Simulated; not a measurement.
# BeI₂: crystal structure

BeI₂ (space group Ibam, No. 72), a = 6.314 Å, b = 11.685 Å and c = 6.088 Å. This is the relaxed structure, by r²SCAN.

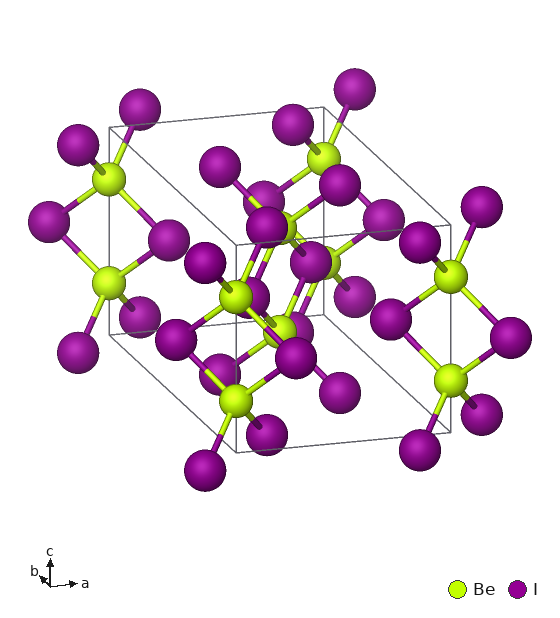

The frame is the conventional cell. Atoms beyond the cell are drawn where they complete the neighbours of those inside.

**By how many I atoms is Be surrounded, and in which shape?** Four I, at the corners of a distorted tetrahedron, 2.43 Å away.

**And seen from I: to which atoms is it bound?** To two Be.

**Which formula do these two numbers give?** Each Be has 4 bonds to I and each I has 2 to Be, so there are 4/2 = 2 I for each Be: BeI₂.

The run says nothing on whether this crystal structure is the stable one.

The run (cell relaxation, r2SCAN, BeI2, 6 atoms, k-mesh 6×6×6, cutoff 500 eV) took 3.1 min on 1 thread of Arm Neoverse V2, shared host.
